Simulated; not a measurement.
# BrClHOSi radical: a spread of methods and bases, part 2 of 2

Gaussian basis; the settings change from run to run. Earlier steps stand in the parts before.

### 7 HSE06/aug-pcseg-2

Set apart from the defaults: restricted open-shell orbitals, density fitting with def2-universal-jkfit, the search for lower states set to full.

in.yaml

```yaml
crystal:
  periodic: [false, false, false]
  atoms:
    - {symbol: O, position_ang: [0.582423, 0.855249, -0.667747]}
    - {symbol: Si, position_ang: [-0.211805, 0.137666, 0.565979]}
    - {symbol: Cl, position_ang: [-1.682516, -1.093308, -0.190381]}
    - {symbol: Br, position_ang: [1.283486, -1.027430, 1.711810]}
    - {symbol: H, position_ang: [0.078313, 1.054223, -1.461060]}
basis:
  gaussian: {orbitals: aug-pcseg-2, fitting: {mean_field: def2-universal-jkfit}}
magnetization: {spin_polarized: false, initial_magnetization: 1}
hamiltonian: {xc: {name: HSE06}}
scf: {lower_state_search: full}
```

Command:

```
$ dft run in.yaml --threads 4 --pin off --events-out ev --progress --plain --max-ram 10444MiB
```

Output:

```text
Functional definition: HSE06
  name "HSE06"
  cite "Heyd, Scuseria & Ernzerhof, J. Chem. Phys. 118, 8207 (2003) doi:10.1063/1.1564060"
  cite "Krukau, Vydrov, Izmaylov & Scuseria, J. Chem. Phys. 125, 224106 (2006) doi:10.1063/1.2404663"
  cite "Heyd & Scuseria, J. Chem. Phys. 120, 7274 (2004) doi:10.1063/1.1668634"
  cite "Ernzerhof & Perdew, J. Chem. Phys. 109, 3313 (1998) doi:10.1063/1.476928"
  cite "Perdew, Burke & Ernzerhof, Phys. Rev. Lett. 77, 3865 (1996) doi:10.1103/PhysRevLett.77.3865"
  parent pbe
  parameter a = 0.25
  parameter omega = 0.11/bohr
  # The whole range is PBE's own exchange, as in plane waves. The composition of these papers is wPBEh.
  exchange = pbe_x - a*pbe_x_sr(omega) + a*exact_x_sr(omega)
  correlation = pbe_c
617 factors; integrals over basis functions are off by at most 9.0e-1 eV
617 factors; integrals over basis functions are off by at most 3.0e-6 eV
mean field evaluation 1: about -92492.7414 eV, gradient 5.5e1 eV
mean field evaluation 2: about -92492.7395 eV, gradient 5.5e1 eV
mean field evaluation 4: about -92497.1303 eV, gradient 1.7e1 eV
mean field evaluation 8: about -92497.8709 eV, gradient 1.3e-1 eV
mean field evaluation 16: about -92497.8709 eV, gradient 5.8e-5 eV
mean field evaluation 32: about -92374.4737 eV, gradient 2.9e2 eV
mean field evaluation 64: about -92442.6652 eV, gradient 1.4e2 eV
mean field evaluation 96: about -92422.2199 eV, gradient 1.8e2 eV
mean field evaluation 128: about -92497.8709 eV, gradient 7.8e-4 eV
mean field -92497.87094193 eV, -3399.2340598071 hartree, gradient 5.8e-5 eV, S^2 0.750000; 6 other end points of the search recorded, 0 dependent functions left out
reference -92497.87101157 eV, -3399.2340623663 hartree; 38, 37 occupied and 190, 191 virtual orbitals, 617 factors
Total energy: -92497.87101157 eV, -3399.2340623663 hartree
```

Wall time 35 s (4 threads of Arm Neoverse V1, shared host); peak memory 1.1 GiB.

### 8 PBE0-DH/aug-cc-pVTZ

in.yaml, as its differences from that of step 7:

```diff
@@ -9,5 +9,5 @@
 basis:
-  gaussian: {orbitals: aug-pcseg-2, fitting: {mean_field: def2-universal-jkfit}}
-magnetization: {spin_polarized: false, initial_magnetization: 1}
-hamiltonian: {xc: {name: HSE06}}
-scf: {lower_state_search: full}
+  gaussian: {orbitals: aug-cc-pVTZ}
+magnetization: {spin_polarized: true, initial_magnetization: 1}
+hamiltonian: {xc: {name: PBE0-DH}}
+output: {forces: true}
```

Same command.

Output:

```text
Functional definition: PBE0-DH
  name "PBE0-DH"
  cite "Brémond & Adamo, J. Chem. Phys. 135, 024106 (2011) doi:10.1063/1.3604569"
  cite "Perdew, Burke & Ernzerhof, Phys. Rev. Lett. 77, 3865 (1996) doi:10.1103/PhysRevLett.77.3865"
  parameter a = 1/2
  parameter c = 1/8
  exchange = (1 - a)*pbe_x + a*exact_x
  correlation = (1 - c)*pbe_c + c*(mp2_os + mp2_ss)
1360 factors; integrals over basis functions are off by at most 7.8e-4 eV
mean field evaluation 1: about -92487.5374 eV, gradient 3.3e1 eV
mean field evaluation 2: about -92487.6687 eV, gradient 3.3e1 eV
mean field evaluation 4: about -92491.4683 eV, gradient 3.0e0 eV
mean field evaluation 8: about -92491.5348 eV, gradient 1.4e-1 eV
mean field evaluation 16: about -92491.5351 eV, gradient 2.4e-4 eV
mean field -92491.53509709 eV, -3399.0012218040 hartree, gradient 8.3e-6 eV, S^2 0.753740; 0 other end points of the search recorded, 0 dependent functions left out
20 core orbitals not correlated: weight in the atoms' cores, before any rotation towards them, 1.000 or more for the frozen orbitals, at most 0.000 for the correlated occupied ones
reference -92491.53512558 eV, -3399.0012228508 hartree; 18, 17 occupied and 190, 191 virtual orbitals, 1360 factors
second order -25.45219804 eV of doubles, -0.00000000 eV of singles
the calculation of the forces begins
Total energy: -92494.71665034 eV, -3399.1181417291 hartree
Atom 0 at     0.582423     0.855249    -0.667747 Å, force    -0.141655     0.052891    -0.228923 eV/Å
Atom 1 at    -0.211805     0.137666     0.565979 Å, force     0.049241    -0.048631     0.053556 eV/Å
Atom 2 at    -1.682516    -1.093308    -0.190381 Å, force     0.012115     0.005058     0.002427 eV/Å
Atom 3 at     1.283486    -1.027430     1.711810 Å, force    -0.061816     0.044684    -0.048201 eV/Å
Atom 4 at     0.078313     1.054223    -1.461060 Å, force     0.142115    -0.054002     0.221141 eV/Å
Dipole moment:    -0.153390     0.232818    -0.225635 e Å
```

It took 40 s on 4 threads of Arm Neoverse V1, shared host; peak memory 1.2 GiB.

Largest force 0.274 eV/Å, dipole 1.72 D, ⟨S²⟩ 0.754.

### 9 CCSD(T)/def2-mTZVP

in.yaml, as its differences from that of step 8:

```diff
@@ -9,5 +9,5 @@
 basis:
-  gaussian: {orbitals: aug-cc-pVTZ}
+  gaussian: {orbitals: def2-mTZVP}
 magnetization: {spin_polarized: true, initial_magnetization: 1}
-hamiltonian: {xc: {name: PBE0-DH}}
-output: {forces: true}
+hamiltonian: {xc: {name: HF}}
+correlation: {method: ccsd_t}
```

Launched as before.

Output:

```text
Functional definition: HF
  name "HF"
  cite "Fock, Z. Phys. 61, 126 (1930) doi:10.1007/BF01340294"
  parent pbe
  exchange = exact_x
  correlation = 0
932 factors; integrals over basis functions are off by at most 9.2e-4 eV
mean field evaluation 1: about -92418.8592 eV, gradient 2.6e1 eV
mean field evaluation 2: about -92418.8798 eV, gradient 2.6e1 eV
mean field evaluation 4: about -92421.7960 eV, gradient 2.4e0 eV
mean field evaluation 8: about -92421.8930 eV, gradient 3.9e-1 eV
mean field evaluation 16: about -92421.8966 eV, gradient 2.2e-6 eV
mean field -92421.89657147 eV, -3396.4420531901 hartree, gradient 2.2e-6 eV, S^2 0.755422; 0 other end points of the search recorded, 0 dependent functions left out
20 core orbitals not correlated: weight in the atoms' cores, before any rotation towards them, 1.000 or more for the frozen orbitals, at most 0.000 for the correlated occupied ones
reference -92421.89657147 eV, -3396.4420531901 hartree; 18, 17 occupied and 69, 70 virtual orbitals, 932 factors
second order -17.22510405 eV of doubles, -0.00000000 eV of singles
cycle   1  -17.30282653 eV  change   -7.8e-2 eV  update   8.9e-2
cycle   2  -17.66929119 eV  change   -3.7e-1 eV  update   2.6e-2
cycle   3  -17.75167005 eV  change   -8.2e-2 eV  update   1.5e-2
cycle   4  -17.74306406 eV  change    8.6e-3 eV  update   4.8e-3
cycle   5  -17.74240262 eV  change    6.6e-4 eV  update   2.5e-3
cycle   6  -17.74327825 eV  change   -8.8e-4 eV  update   9.1e-4
cycle   7  -17.74301759 eV  change    2.6e-4 eV  update   3.4e-4
cycle   8  -17.74318801 eV  change   -1.7e-4 eV  update   1.1e-4
cycle   9  -17.74320276 eV  change   -1.5e-5 eV  update   3.9e-5
perturbative correction -0.51130543 eV, -0.0187901280 hartree
Total energy: -92440.15107966 eV, -3397.1128939926 hartree
```

It took 23 s on 4 threads of Arm Neoverse V1, shared host; peak memory 0.9 GiB.

⟨S²⟩ 0.755, T1 0.012.

### 10 wB97X-V/6-31G*

Set apart from the defaults: coordinates scaled by 0.96.

in.yaml

```yaml
crystal:
  periodic: [false, false, false]
  atoms:
    - {symbol: O, position_ang: [0.559126, 0.821039, -0.641037]}
    - {symbol: Si, position_ang: [-0.203333, 0.132159, 0.543340]}
    - {symbol: Cl, position_ang: [-1.615215, -1.049575, -0.182766]}
    - {symbol: Br, position_ang: [1.232147, -0.986332, 1.643338]}
    - {symbol: H, position_ang: [0.075180, 1.012054, -1.402618]}
basis:
  gaussian: {orbitals: "6-31G*"}
magnetization: {spin_polarized: true, initial_magnetization: 1}
hamiltonian: {xc: {name: wB97X-V}}
output: {forces: true}
```

Launched as before.

Output:

```text
Functional definition: wB97X-V
  name "wB97X-V"
  cite "Mardirossian & Head-Gordon, Phys. Chem. Chem. Phys. 16, 9904 (2014) doi:10.1039/C3CP54374A"
  cite "Becke, J. Chem. Phys. 107, 8554 (1997) doi:10.1063/1.475007"
  cite "Vydrov & Van Voorhis, J. Chem. Phys. 133, 244103 (2010) doi:10.1063/1.3521275"
  parameter omega = 0.3/bohr
  parameter cx = 0.167
  parameter cx1 = 0.603
  parameter cx2 = 1.194
  parameter css0 = 0.556
  parameter css1 = -0.257
  parameter cos0 = 1.219
  parameter cos1 = -1.850
  parameter b = 6.0
  parameter c = 0.01
  exchange = spin_sum(e_x_unif_sr(omega)*poly(b97_u_x, 1 - cx, cx1, cx2)) + cx*exact_x_sr(omega) + exact_x_lr(omega)
  correlation = spin_sum(e_c_pw_same_spin*poly(b97_u_same, css0, css1))
      + integral(e_c_pw_opposite_spin*poly(b97_u_opposite, cos0, cos1)) + vv10(b, c)
818 factors; integrals over basis functions are off by at most 5.5e-4 eV
195 factors; integrals over basis functions are off by at most 3.5e-6 eV
mean field evaluation 1: about -92489.0276 eV, gradient 3.0e1 eV
mean field evaluation 2: about -92488.9266 eV, gradient 3.2e1 eV
mean field evaluation 4: about -92492.3761 eV, gradient 8.8e-1 eV
mean field evaluation 8: about -92492.4201 eV, gradient 3.8e-2 eV
mean field evaluation 16: about -92492.4201 eV, gradient 4.8e-5 eV
mean field -92492.42010811 eV, -3399.0337453591 hartree, gradient 4.8e-5 eV, S^2 0.751904; 0 other end points of the search recorded, 0 dependent functions left out
the calculation of the forces begins
reference -92492.42010697 eV, -3399.0337453172 hartree; 38, 37 occupied and 52, 53 virtual orbitals, 818 factors
Total energy: -92492.42010697 eV, -3399.0337453172 hartree
Atom 0 at     0.559126     0.821039    -0.641037 Å, force     2.814492     0.920875    -0.402260 eV/Å
Atom 1 at    -0.203333     0.132159     0.543340 Å, force    -1.216984     0.631398     2.523514 eV/Å
Atom 2 at    -1.615215    -1.049575    -0.182766 Å, force    -1.558237    -1.283265    -0.768292 eV/Å
Atom 3 at     1.232147    -0.986332     1.643338 Å, force     1.208986    -0.958828     0.998948 eV/Å
Atom 4 at     0.075180     1.012054    -1.402618 Å, force    -1.248258     0.689819    -2.351910 eV/Å
Dipole moment:    -0.149785     0.264375    -0.292191 e Å
```

Run time: 7 s. Hardware: 4 threads of Arm Neoverse V1, shared host.

Largest force 2.989 eV/Å, dipole 2.02 D, ⟨S²⟩ 0.752.

### 11 The runs in one table

```
                level  charge  multiplicity  geometry  functions  energy (eV)   time
      PBE0-DH/cc-pVDZ       0             2   relaxed         82   -92489.755  3.9 s
   revPBE/aug-cc-pVDZ      -1             1   relaxed        122   -92503.024  1.7 s
       B2PLYP/cc-pVDZ       0             2   relaxed         82   -92490.903  2.6 s
rPW86-PBE/aug-cc-pVDZ       0             2   relaxed        122   -92556.959  6.5 s
        revPBE0/6-31G       0             2    shaken         66   -92485.981  1.1 s
    HSE06/aug-pcseg-2       0             2   relaxed        228   -92497.871   35 s
  PBE0-DH/aug-cc-pVTZ       0             2   relaxed        228   -92494.717   40 s
   CCSD(T)/def2-mTZVP       0             2   relaxed        107   -92440.151   23 s
       wB97X-V/6-31G*       0             2    scaled         90   -92492.420    7 s
```

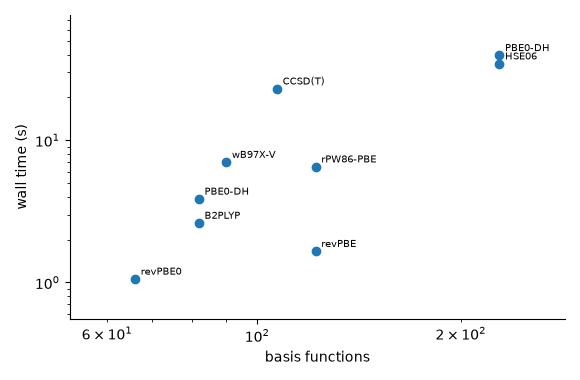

Wall time against the number of basis functions (shared host).

### 12 Summary of results

This closing draws on all 2 parts.

| quantity | value |
| --- | --- |
| runs | 9 |
| quickest | revPBE0/6-31G, 1.1 s |
| slowest | PBE0-DH/aug-cc-pVTZ, 40 s |
| spread of total energies, same state and geometry | 116.8 eV |

Run time spans a factor of 37, from revPBE0/6-31G to PBE0-DH/aug-cc-pVTZ. The jobs differ in tasks and options as well as level. Total energies at one charge and spin differ by 117 eV between levels, so only differences within one level mean anything. At the PBE0-D4/def2-TZVP geometry and in the same state, the sound runs without point charges leave forces up to 0.27 eV/Å (PBE0-DH/aug-cc-pVTZ), against 21.7 eV/Å where the atoms were moved.
